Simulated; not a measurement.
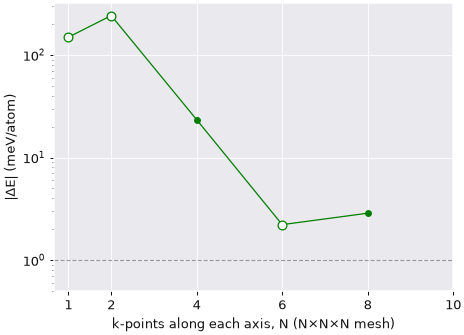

One cell, run at 6 values of the k-point mesh.
Ti$_{5}$Al$_{2}$C$_{3}$ (P1, 10 atoms in the cell); DFT PBE, scalar-relativistic, plane waves, PAW; cutoff 420 eV, Gaussian smearing of 0.1 eV.
ΔE is the free energy less its value at the densest setting, 10×10×10.
Dashed lines or grey bands mark the tolerance: 1 meV/atom.
On logarithmic panels, open markers lie below the reference value and filled ones above.
The atoms sit off their equilibrium sites.

> What is enough for the free energy to 1 meV/atom?

The free energy at the last setting but one, 8×8×8, is still more than 1 meV/atom from the densest setting's value, so the scan doesn't show it converged. It is off by 150 meV/atom at 1×1×1, 240 meV/atom at 2×2×2, 23 meV/atom at 4×4×4 and 2.9 meV/atom at 8×8×8 (on both sides of it). The system is metallic at this level, and the Fermi surface makes the k-point sum converge slowly and unevenly.

Timing: 6 timed runs behind this (PBE single point; inputs of 10 atoms) took 2.5 s to 4.3 min of wall time each (median 39 s), on 2 threads of Arm Neoverse N1. The hosts were shared, so the times are rough. The program was a development build.
